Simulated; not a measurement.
# Counting the atoms in a cell of Li₃Au

Li₃Au in the cubic space group Fm3̄m, a = 6.298 Å. Cell and atoms were relaxed with PBE.

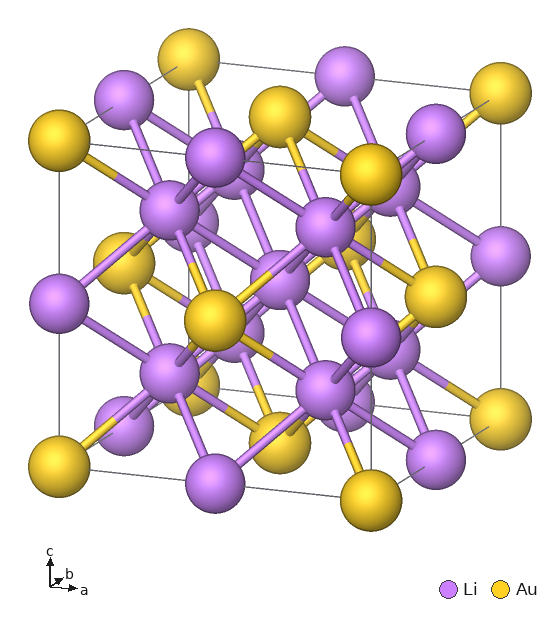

The picture shows more atoms than one cell owns: a corner is shared by eight cells, an edge by four and a face by two. That gives:

| element | place | drawn | share of each | atoms |
| --- | --- | --- | --- | --- |
| Li | on an edge | 12 | 1/4 | 3 |
| Li | inside | 9 | 1 | 9 |
| Au | at a corner | 8 | 1/8 | 1 |
| Au | on a face | 6 | 1/2 | 3 |

So the cell holds 12 Li and 4 Au, which is four formula units of Li₃Au.

Its volume is 249.83 Å³ and the atoms in it weigh 871.15 u, so the density is 871.15 × 1.6605 / 249.83 = 5.79 g/cm³.

Whether Li₃Au takes this structure at room conditions isn't tested here.

Run time: 8.1 s on 1 thread of Arm Neoverse V2, shared host (cell relaxation, PBE, Li3Au, 4 atoms, k-mesh 11×11×11, cutoff 420 eV).
